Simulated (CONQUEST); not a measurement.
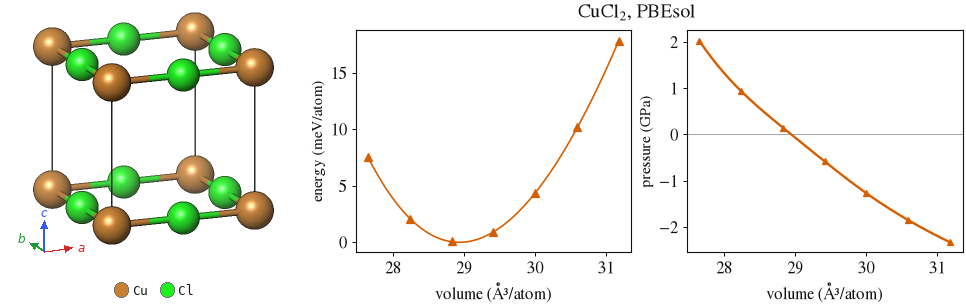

The picture above shows the energy and pressure against volume for CuCl₂, space group P4/mmm (No. 123). The conventional cell is drawn beside the plot.

Cell as given: a = 4.318 Å, b = 4.521 Å, c = 4.521 Å, α = 90.00°, β = 90.00°, γ = 90.00°; 3 atoms.

Computed with CONQUEST 1.3: DFT in numerical atomic orbitals with pseudopotentials, no spin polarisation; energies at scaled volumes of the given cell, shape and fractions fixed, counted from the fit's minimum, third-order Birch-Murnaghan fit. Level: PBEsol.

```json
{"setting": "k mesh", "value": "6×6×6"}
{"setting": "occupations", "value": "Fermi–Dirac"}
{"setting": "smearing width", "value": "0.05 eV"}
{"setting": "potentials", "value": "PseudoDojo NC PBEsol"}
{"setting": "program settings", "value": "basis DZP, grid points 48,48,48"}
```

### How stiff is the solid, and where is its volume at rest?

A third-order Birch–Murnaghan fit gives V0 = 28.93 Å³/atom, B0 = 38.4 GPa and B′ = 5.3.

### How does the pressure vary with volume?

It falls from 2.03 GPa at volume 27.65 Å³/atom to −2.33 GPa at 31.18 Å³/atom, and changes sign near 28.95 Å³/atom.

Limits of the calculation: shape and atomic fractions are frozen while scaling, which makes layered, chain and framework solids too stiff.

The PBEsol equation of state behind this took 2.8 min of wall time on one thread of Intel Xeon 6975P-C (Granite Rapids). The host was shared, so the time is rough.
